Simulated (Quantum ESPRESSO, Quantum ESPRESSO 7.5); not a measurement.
# Ta(100) under a row of overlayers

Aim: how a monolayer of each of several elements shifts the work function of Ta(100).

Main program and level: Quantum ESPRESSO 7.5; plane-wave DFT, PBE, GBRV ultrasoft pseudopotentials.

**What experiment says.**

For Ta (clean (100) face), “Anisotropic work function of elemental crystals” (2019, arxiv:1902.07811) quotes earlier work: work function (clean (100) face) 4.1 eV.

Most raw output is cut from this account.

## (1) Set-up

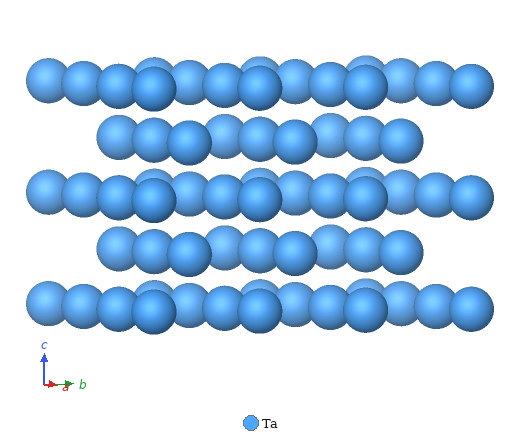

The cell as given, from the side, with the c axis up (tantalum blue). 3×3×1 cells are drawn. Some periodic images of atoms are drawn too.

The cell holds 5 atoms: 5 Ta. Its edges and angles: a = 3.310 Å, b = 3.310 Å, c = 22.620 Å, α = 90.0°, β = 90.0°, γ = 90.0°. It derives from Ta. Vacuum lies along c.

This is the clean slab. Each overlayer is one atom a surface cell, set on the hollow site and held there by symmetry.

## (2) Relaxing the ions, clean face, with nosym = False

A first try, with the settings that serve most slabs.

The input, clean.relax.try.in:

```
&control
  prefix = 'clean.relax'
  outdir = './out'
  pseudo_dir = './pseudo'
  nstep = 40
  forc_conv_thr = 0.001
  calculation = 'relax'
/
&system
  ibrav = 0
  nat = 5
  ntyp = 1
  ecutwfc = 40
  ecutrho = 200
  occupations = 'smearing'
  smearing = 'mv'
  degauss = 0.02
/
&electrons
  conv_thr = 1e-07
  mixing_beta = 0.4
  electron_maxstep = 120
  mixing_mode = 'local-TF'
/
&ions
/
ATOMIC_SPECIES
  Ta  180.9479  ta_pbe_v1.uspp.F.UPF
CELL_PARAMETERS angstrom
  3.31000000000000 0.00000000000000 0.00000000000000
  0.00000000000000 3.31000000000000 0.00000000000000
  0.00000000000000 0.00000000000000 22.62000000000000
ATOMIC_POSITIONS crystal
  Ta  0.000000000000 0.000000000000 0.353669319187 0 0 0
  Ta  0.500000000000 0.500000000000 0.426834659593 0 0 0
  Ta  0.000000000000 0.000000000000 0.500000000000 0 0 0
  Ta  0.500000000000 0.500000000000 0.573165340407
  Ta  0.000000000000 0.000000000000 0.646330680813
K_POINTS automatic
  8 8 1 0 0 0
```

The run is started by

```sh
$ OMP_NUM_THREADS=1 mpirun -n 4 pw.x -nk 4 -in clean.relax.try.in > clean.relax.try.out
```

Wall time 72 s (4 MPI ranks of Intel Xeon Platinum 8559C (Emerald Rapids), shared host); peak memory 0.91 GiB.

This try failed: “checkallsym (1): some of the original symmetry operations not satisfied”.

The message: “checkallsym (1): some of the original symmetry operations not satisfied”. The slab starts symmetric, and holding atoms on one side alone breaks that symmetry at the first step; without symmetry the check falls away, at the price of more k points.

## (3) Relaxation with pw.x, clean face

The run is repeated without symmetry.

The upper layers and the overlayer are relaxed in a plain periodic cell; the small field of the images is left in for this step. Atoms flagged 0 0 0 are held.

clean.relax.in, as its differences from the input of step 2:

```diff
@@ -17,2 +17,3 @@
   degauss = 0.02
+  nosym = .true.
 /
```

The run is started by

```sh
$ OMP_NUM_THREADS=1 mpirun -n 4 pw.x -nk 4 -in clean.relax.in > clean.relax.out
```

It took 9.6 min on 4 MPI ranks; peak memory 0.99 GiB.

The steps of the relaxation:

| step | energy less that of the first step (eV) | largest force (eV/Å) |
| --- | --- | --- |
| 1 | 0.0000 | 1.4497 |
| 2 | -0.0694 | 1.0694 |
| 3 | -0.1213 | 0.7282 |
| 4 | -0.1472 | 0.2868 |
| 5 | -0.1493 | 0.2461 |
| 6 | -0.1514 | 0.2173 |
| 7 | -0.1541 | 0.1883 |
| 8 | -0.1574 | 0.1475 |
| 9 | -0.1608 | 0.0826 |
| 10 | -0.1623 | 0.0040 |
| 11 | -0.1623 | 0.0006 |

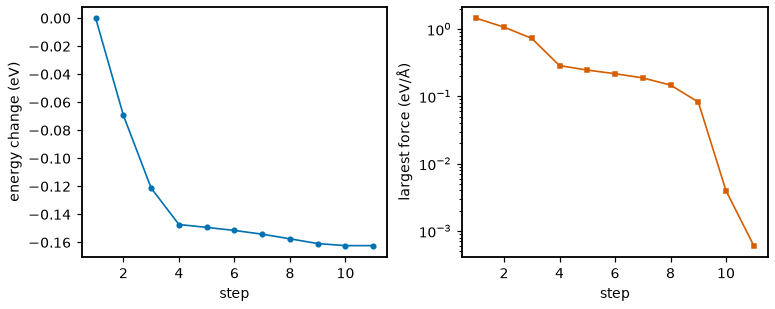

Energy and largest force along the relaxation.

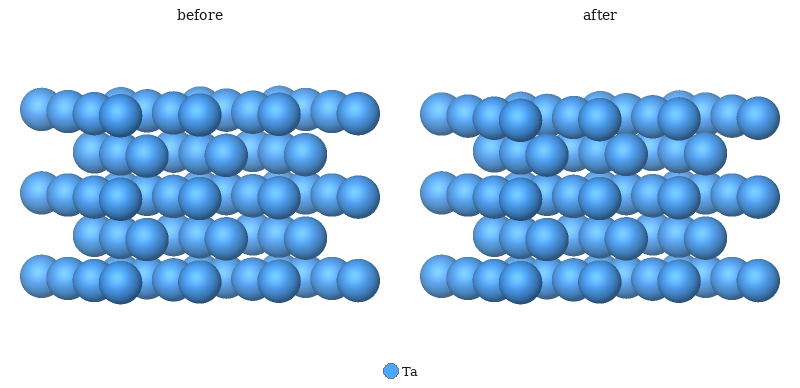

The structure before and after the relaxation, drawn at the same scale.

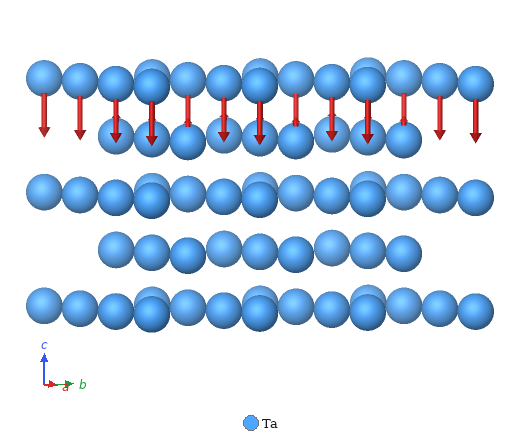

Displacements in the relaxation, exaggerated; the longest in the cell stands for 0.18 Å. 3×3×1 cells are drawn. Some periodic images of atoms are drawn too.

The atoms that moved most (Å):

| atom | dx | dy | dz | length |
| --- | --- | --- | --- | --- |
| Ta5 | 0.000 | 0.000 | -0.182 | 0.182 |
| Ta4 | 0.000 | 0.000 | 0.038 | 0.038 |

Final coordinates:

```xyz
5
Lattice="3.3100 0.0000 0.0000 0.0000 3.3100 0.0000 0.0000 0.0000 22.6200" Properties=species:S:1:pos:R:3
Ta    0.0000    0.0000    8.0000
Ta    1.6550    1.6550    9.6550
Ta    0.0000    0.0000   11.3100
Ta    1.6550    1.6550   13.0033
Ta    0.0000    0.0000   14.4380
```

The relaxation lowers the energy by 32 meV an atom. On the free atoms the largest force ends at 0.001 eV/Å.

This step gave:

- free energy: -9648.2118 eV
- Fermi energy: 4.586 eV

## (4) Self-consistent run, clean face

Open boundaries by another road: assume_isolated = 'esm' with bc1, the slab centred on z = 0.

The input, clean.esm.in:

```
&control
  prefix = 'clean.esm'
  outdir = './out'
  pseudo_dir = './pseudo'
  calculation = 'scf'
  tprnfor = .true.
/
&system
  ibrav = 0
  nat = 5
  ntyp = 1
  ecutwfc = 40
  ecutrho = 200
  occupations = 'smearing'
  smearing = 'mv'
  degauss = 0.02
  assume_isolated = 'esm'
  esm_bc = 'bc1'
/
&electrons
  conv_thr = 1e-07
  mixing_beta = 0.4
  electron_maxstep = 120
  mixing_mode = 'local-TF'
/
ATOMIC_SPECIES
  Ta  180.9479  ta_pbe_v1.uspp.F.UPF
CELL_PARAMETERS angstrom
  3.31000000000000 0.00000000000000 0.00000000000000
  0.00000000000000 3.31000000000000 0.00000000000000
  0.00000000000000 0.00000000000000 22.62000000000000
ATOMIC_POSITIONS crystal
  Ta  0.000000000000 0.000000000000 -0.142308497400
  Ta  0.500000000000 0.500000000000 -0.069143157000
  Ta  0.000000000000 0.000000000000 0.004022183400
  Ta  0.499999989500 0.500000003700 0.078880649600
  Ta  -0.000000011500 0.000000006400 0.142308497400
K_POINTS automatic
  8 8 1 0 0 0
```

The run is started by

```sh
$ OMP_NUM_THREADS=1 mpirun -n 4 pw.x -nk 4 -in clean.esm.in > clean.esm.out
```

Wall time 2.3 min (4 MPI ranks); peak memory 0.92 GiB; 9.1 min of CPU time.

Read from the output:

| Item | Value |
| --- | --- |
| free energy | -9648.2117 eV |
| Fermi energy | -3.862 eV |
| vacuum line at the lower end of the cell, over the Fermi level | 3.978 eV |
| vacuum line at the upper end of the cell, over the Fermi level | 3.747 eV |

The potential energy, planar mean oscillates, so the rows of the table below give means over windows of 2.5 Å about each position, cut where the curve ends. Its maxima inside the range that stand out by 2 % of the span (Å: eV): -1.6: -4.87, 0.1: -4.93, 1.7: -4.95. Its minima: -2.5: -6.16, -0.8: -6.17, 0.9: -5.81, 2.5: -8.03.

Electrostatic potential energy of an electron; zero at the Fermi level. The potential energy, planar mean by z; means over each step:

| z (Å) | potential energy, planar mean (eV) |
| --- | --- |
| -10.0 | 3.98 |
| -7.5 | 3.96 |
| -5.0 | 1.73 |
| -2.5 | -5.42 |
| 0.0 | -5.55 |
| 2.5 | -5.98 |
| 5.0 | 1.65 |
| 7.5 | 3.73 |
| 10.0 | 3.75 |

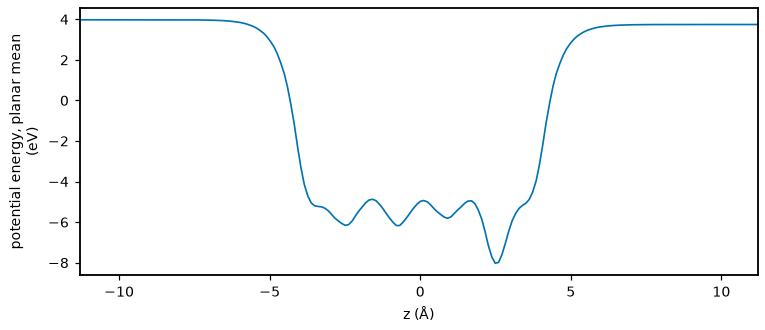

Potential energy, planar mean against z.

The vacuum levels are read from the outermost 0.7 Å of the cell on either side.

The run needed 56 iterations to bring the estimated error under 1e-07 Ry; the largest force on any atom, held or free, is 1.53 eV/Å.

Inside the slab this potential holds the local part of the pseudopotentials, which can be repulsive at the nuclei; only its value in the vacuum has a meaning of its own.

## (5) Projections on atomic orbitals, clean face

projwfc.x splits the states by atom and orbital; the spilling says how much the atomic basis misses.

The input, clean.pdos.in:

```
&projwfc
  prefix = 'clean.esm'
  outdir = './out'
  filpdos = 'clean.pdos'
  Emin = -11.862
  Emax = 0.138
  DeltaE = 0.1
  ngauss = 0
  degauss = 0.01
/
```

The run is started by

```sh
$ OMP_NUM_THREADS=1 mpirun -n 4 projwfc.x -in clean.pdos.in > clean.pdos.out
```

Elapsed: 2 s, on 4 MPI ranks; peak memory 0.26 GiB; 7.3 s of CPU time.

This step gave:

| Quantity | Value |
| --- | --- |
| spilling of the projection | 7.00e-4 |

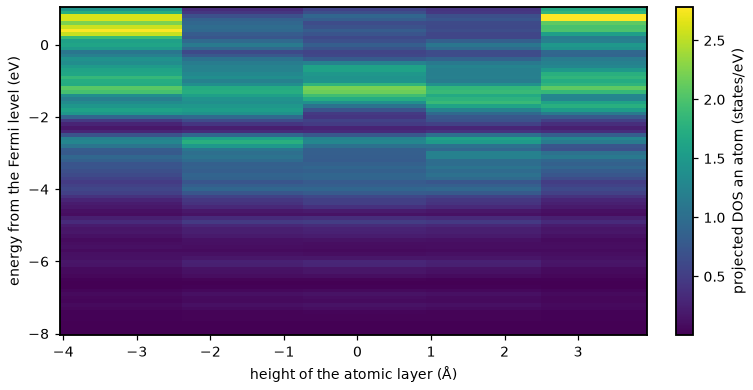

Projected DOS an atom over height of the atomic layer and energy from the Fermi level. Columns are the atomic layers from the bottom up.

The atomic orbitals miss 0.1 % of the occupied states; for empty states the projections can miss much more.

## (6) Relaxing the ions, F overlayer

System of this step: Ta(100), 5 layers, one monolayer of F on hollow sites. The cell holds 6 atoms: 5 Ta and 1 F. Cell: a = 3.310 Å, b = 3.310 Å, c = 25.620 Å, α = 90.0°, β = 90.0°, γ = 90.0°. It derives from Ta. Vacuum lies along c.

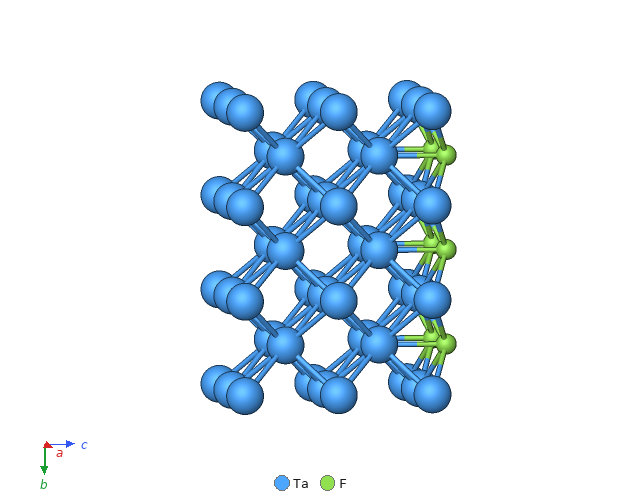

The cell of this step (tantalum blue, fluorine green). 2×3×1 cells are drawn. Some periodic images of atoms are drawn too.

The input, F.relax.in:

```
&control
  prefix = 'F.relax'
  outdir = './out'
  pseudo_dir = './pseudo'
  nstep = 40
  forc_conv_thr = 0.001
  calculation = 'relax'
/
&system
  ibrav = 0
  nat = 6
  ntyp = 2
  ecutwfc = 40
  ecutrho = 200
  occupations = 'smearing'
  smearing = 'mv'
  degauss = 0.02
/
&electrons
  conv_thr = 1e-07
  mixing_beta = 0.4
  electron_maxstep = 120
  mixing_mode = 'local-TF'
/
&ions
/
ATOMIC_SPECIES
  Ta  180.9479  ta_pbe_v1.uspp.F.UPF
  F   18.9984  f_pbe_v1.4.uspp.F.UPF
CELL_PARAMETERS angstrom
  3.31000000000000 0.00000000000000 0.00000000000000
  0.00000000000000 3.31000000000000 0.00000000000000
  0.00000000000000 0.00000000000000 25.62000000000000
ATOMIC_POSITIONS crystal
  Ta  0.000000000000 0.000000000000 0.323965651835 0 0 0
  Ta  0.500000000000 0.500000000000 0.388563622170 0 0 0
  Ta  0.000000000000 0.000000000000 0.453161592506 0 0 0
  Ta  0.500000000000 0.500000000000 0.517759562842
  Ta  0.000000000000 0.000000000000 0.582357533177
  F   0.500000000000 0.500000000000 0.609957329476
K_POINTS automatic
  8 8 1 0 0 0
```

The run is started by

```sh
$ OMP_NUM_THREADS=1 mpirun -n 4 pw.x -nk 4 -in F.relax.in > F.relax.out
```

Wall time 9.5 min (4 MPI ranks); peak memory 1.1 GiB.

Step by step:

| step | energy less that of the first step (eV) | largest force (eV/Å) |
| --- | --- | --- |
| 1 | 0.0000 | 1.9972 |
| 2 | -0.1450 | 1.7806 |
| 3 | -0.2854 | 1.4684 |
| 4 | -0.4456 | 0.9938 |
| 5 | -0.5276 | 0.5043 |
| 6 | -0.5351 | 0.2802 |
| 7 | -0.5434 | 0.2429 |
| 8 | -0.5481 | 0.2178 |
| 9 | -0.5510 | 0.2843 |
| 10 | -0.5545 | 0.2984 |
| 11 | -0.5596 | 0.2548 |
| 12 | -0.5642 | 0.1229 |
| 13 | -0.5651 | 0.0472 |
| 14 | -0.5654 | 0.0063 |

The atoms that moved most (Å):

| atom | dx | dy | dz | length |
| --- | --- | --- | --- | --- |
| F6 | 0.000 | 0.000 | 0.414 | 0.414 |
| Ta5 | 0.000 | 0.000 | -0.138 | 0.138 |

The relaxation lowers the energy by 94 meV an atom. On the free atoms the largest force ends at 0.006 eV/Å.

Numbers from this step:

| Property | Result |
| --- | --- |
| free energy | -10310.9366 eV |
| Fermi energy | 3.622 eV |

## (7) Self-consistent run, F overlayer

The input, F.esm.in:

```
&control
  prefix = 'F.esm'
  outdir = './out'
  pseudo_dir = './pseudo'
  calculation = 'scf'
  tprnfor = .true.
/
&system
  ibrav = 0
  nat = 6
  ntyp = 2
  ecutwfc = 40
  ecutrho = 200
  occupations = 'smearing'
  smearing = 'mv'
  degauss = 0.02
  assume_isolated = 'esm'
  esm_bc = 'bc1'
/
&electrons
  conv_thr = 1e-07
  mixing_beta = 0.4
  electron_maxstep = 120
  mixing_mode = 'local-TF'
/
ATOMIC_SPECIES
  Ta  180.9479  ta_pbe_v1.uspp.F.UPF
  F   18.9984  f_pbe_v1.4.uspp.F.UPF
CELL_PARAMETERS angstrom
  3.31000000000000 0.00000000000000 0.00000000000000
  0.00000000000000 3.31000000000000 0.00000000000000
  0.00000000000000 0.00000000000000 25.62000000000000
ATOMIC_POSITIONS crystal
  Ta  0.000000000000 0.000000000000 -0.151068153050
  Ta  0.500000000000 0.500000000000 -0.086470182650
  Ta  0.000000000000 0.000000000000 -0.021872212350
  Ta  0.500000000000 0.500000000000 0.042745294950
  Ta  0.000000000000 0.000000000000 0.101936743050
  F   0.500000000000 0.500000000000 0.151068153050
K_POINTS automatic
  8 8 1 0 0 0
```

The run is started by

```sh
$ OMP_NUM_THREADS=1 mpirun -n 4 pw.x -nk 4 -in F.esm.in > F.esm.out
```

The job ended after 2.4 min (4 MPI ranks; peak memory 1 GiB).

This step gave:

| Item | Value |
| --- | --- |
| free energy | -10310.9356 eV |
| Fermi energy | -4.353 eV |
| vacuum line at the lower end of the cell, over the Fermi level | 3.995 eV |
| vacuum line at the upper end of the cell, over the Fermi level | 4.710 eV |

The potential energy, planar mean oscillates, so the rows of the table below give means over windows of 2 Å about each position, cut where the curve ends. Its maxima inside the range that stand out by 2 % of the span (Å: eV): -2.3: -4.87, -0.6: -4.90, 1.0: -4.89, 3.3: -5.29. Its minima: -3.1: -6.14, -1.4: -6.17, 0.2: -6.13, 1.9: -7.58, 3.8: -5.86.

Electrostatic potential energy of an electron; zero at the Fermi level. Table of potential energy, planar mean by z; means over each step:

| z (Å) | potential energy, planar mean (eV) |
| --- | --- |
| -12 | 3.99 |
| -10 | 3.99 |
| -8 | 3.98 |
| -6 | 3.09 |
| -4 | -4.57 |
| -2 | -5.53 |
| 0 | -5.43 |
| 2 | -6.33 |
| 4 | -1.82 |
| 6 | 4.67 |
| 8 | 4.71 |
| 10 | 4.71 |
| 12 | 4.71 |

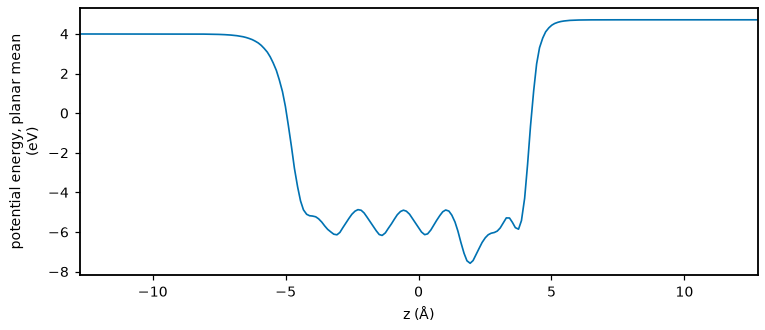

Potential energy, planar mean, plotted against z.

The covered face stands at 4.71 eV against 3.75 eV when clean.

Inside the slab this potential holds the local part of the pseudopotentials, which can be repulsive at the nuclei; only its value in the vacuum has a meaning of its own.

## (8) Projected density of states, F overlayer

The input, F.pdos.in:

```
&projwfc
  prefix = 'F.esm'
  outdir = './out'
  filpdos = 'F.pdos'
  Emin = -12.352
  Emax = -0.353
  DeltaE = 0.1
  ngauss = 0
  degauss = 0.01
/
```

The run is started by

```sh
$ OMP_NUM_THREADS=1 mpirun -n 4 projwfc.x -in F.pdos.in > F.pdos.out
```

Elapsed: 2.1 s, on 4 MPI ranks; peak memory 0.29 GiB.

Read from the output:

- spilling of the projection: 9.00e-4

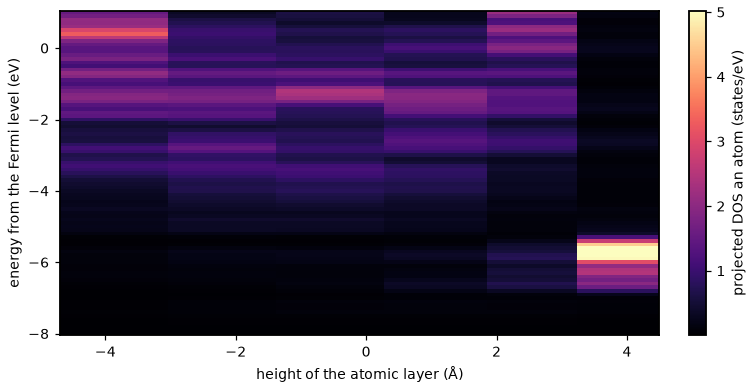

Projected DOS an atom over height of the atomic layer and energy from the Fermi level. Columns are the atomic layers from the bottom up.

The atomic orbitals miss 0.1 % of the occupied states; for empty states the projections can miss much more.

## (9) Relaxation with pw.x, Br overlayer

System of this step: Ta(100), 5 layers, one monolayer of Br on hollow sites. The cell holds 6 atoms: 5 Ta and 1 Br. Cell: a = 3.310 Å, b = 3.310 Å, c = 25.620 Å, α = 90.0°, β = 90.0°, γ = 90.0°. It derives from Ta. Vacuum lies along c.

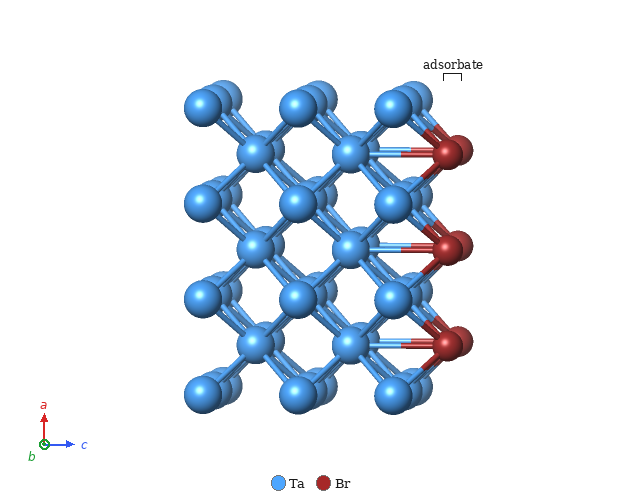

The cell of this step (tantalum blue, bromine red). 3×2×1 cells are drawn. Some periodic images of atoms are drawn too.

The input, Br.relax.in:

```
&control
  prefix = 'Br.relax'
  outdir = './out'
  pseudo_dir = './pseudo'
  nstep = 40
  forc_conv_thr = 0.001
  calculation = 'relax'
/
&system
  ibrav = 0
  nat = 6
  ntyp = 2
  ecutwfc = 40
  ecutrho = 200
  occupations = 'smearing'
  smearing = 'mv'
  degauss = 0.02
/
&electrons
  conv_thr = 1e-07
  mixing_beta = 0.4
  electron_maxstep = 120
  mixing_mode = 'local-TF'
/
&ions
/
ATOMIC_SPECIES
  Ta  180.9479  ta_pbe_v1.uspp.F.UPF
  Br  79.9040  br_pbe_v1.4.uspp.F.UPF
CELL_PARAMETERS angstrom
  3.31000000000000 0.00000000000000 0.00000000000000
  0.00000000000000 3.31000000000000 0.00000000000000
  0.00000000000000 0.00000000000000 25.62000000000000
ATOMIC_POSITIONS crystal
  Ta  0.000000000000 0.000000000000 0.323965651835 0 0 0
  Ta  0.500000000000 0.500000000000 0.388563622170 0 0 0
  Ta  0.000000000000 0.000000000000 0.453161592506 0 0 0
  Ta  0.500000000000 0.500000000000 0.517759562842
  Ta  0.000000000000 0.000000000000 0.582357533177
  Br  0.500000000000 0.500000000000 0.649191794817
K_POINTS automatic
  8 8 1 0 0 0
```

The run is started by

```sh
$ OMP_NUM_THREADS=1 mpirun -n 4 pw.x -nk 4 -in Br.relax.in > Br.relax.out
```

Run time: 8.2 min. Hardware: 4 MPI ranks; peak memory 1.1 GiB.

Relaxation path:

| step | energy less that of the first step (eV) | largest force (eV/Å) |
| --- | --- | --- |
| 1 | 0.0000 | 0.7200 |
| 2 | -0.0122 | 0.6127 |
| 3 | -0.0230 | 0.4842 |
| 4 | -0.0339 | 0.2762 |
| 5 | -0.0387 | 0.1666 |
| 6 | -0.0392 | 0.1301 |
| 7 | -0.0396 | 0.0959 |
| 8 | -0.0400 | 0.0471 |
| 9 | -0.0401 | 0.0332 |
| 10 | -0.0402 | 0.0334 |
| 11 | -0.0402 | 0.0327 |
| 12 | -0.0403 | 0.0313 |
| 13 | -0.0403 | 0.0289 |
| 14 | -0.0404 | 0.0250 |

The atoms that moved most (Å):

| atom | dx | dy | dz | length |
| --- | --- | --- | --- | --- |
| Ta5 | 0.000 | 0.000 | -0.096 | 0.096 |
| Br6 | 0.000 | 0.000 | 0.026 | 0.026 |
| Ta4 | 0.000 | 0.000 | -0.007 | 0.007 |

Final coordinates:

```cif
data_structure
_symmetry_space_group_name_H-M 'P 1'
_symmetry_Int_Tables_number 1
_cell_length_a 3.3100
_cell_length_b 3.3100
_cell_length_c 25.6200
_cell_angle_alpha 90.000
_cell_angle_beta 90.000
_cell_angle_gamma 90.000
_cell_volume 280.70
loop_
_atom_site_label
_atom_site_type_symbol
_atom_site_fract_x
_atom_site_fract_y
_atom_site_fract_z
_atom_site_occupancy
Ta1 Ta 0.00000 0.00000 0.32397 1
Ta2 Ta 0.50000 0.50000 0.38856 1
Ta3 Ta 0.00000 0.00000 0.45316 1
Ta4 Ta 0.50000 0.50000 0.51749 1
Ta5 Ta 0.00000 0.00000 0.57859 1
Br6 Br 0.50000 0.50000 0.65020 1
```

The relaxation lowers the energy by 7 meV an atom. On the free atoms the largest force ends at 0.025 eV/Å.

This step gave:

| Property | Result |
| --- | --- |
| free energy | -10287.4180 eV |
| Fermi energy | 4.482 eV |

(Part 1 of 2 ends here.)

[Logs are printed without paths, hosts, clocks, repeated set-up lines and the standing remarks that a program may print on its own settings, such as how far it seeks lower states.]

[Hosts, paths, dates, database ids (printed as entryN), source tags and the programs' standing remarks are cut or masked in the printed files.]

[Maps of the electrostatic potential energy from the unnamed code leave out the sawtooth potential of an applied field or a dipole correction, so their vacuum need not be flat; planar profiles and work functions include it.]
